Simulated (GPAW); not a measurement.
# Local fields in the response of CsBr

CsBr in the cubic space group Pm3̄m; a = 4.286 Å. GPAW computed the response with LDA, with local fields in the random-phase approximation (RPA), on a mesh of 12 × 12 × 12 k-points, with Lorentzian lines of 0.20 eV full width, widened afterwards by a Gaussian of 0.29 eV to dampen the ripples of the k-mesh.

The dashed curve comes from the same bands and matrix elements, but takes the inner field as uniform.

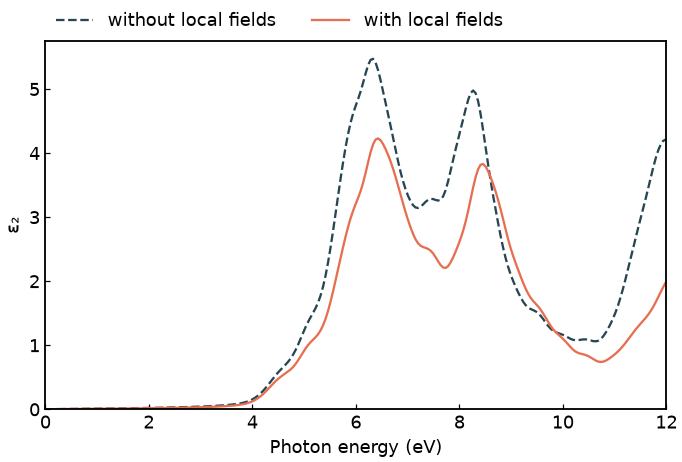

Local fields take the electrons' dielectric constant ε∞ from 3.51 to 2.97, a change of −15.3 %. Over the range shown they shrink the area under ε₂ by 25 %. The tallest peak of ε₂ stays near 6.4 eV while its height goes from 5.47 to 4.23.

Small bumps, above all near the onset, can be left over from the k-mesh. No excitons are included, and in a crystal with so wide a gap they dominate the measured onset. The gap of LDA is as a rule too small: direct transitions that show just above it here may need more energy in the real crystal.

Wall times in the study that this comes from, which may hold more runs than are used here (GPAW, LDA, CsBr, 2 atoms, cutoff 250 eV), all on 1 thread of Intel Xeon Platinum 8175M at 2.50GHz (Skylake/Cascade Lake), shared host:

| run | k-mesh | local-field cutoff | wall time |
| --- | --- | --- | --- |
| SCF | 5×5×5 | – | 4.2 s |
| states at fixed density | 12×12×12 | – | 67 s |
| dielectric function | 12×12×12 | 60 eV | 17 s |

Each time is that of one step. Some steps read the files of earlier runs, which need not all be listed here.
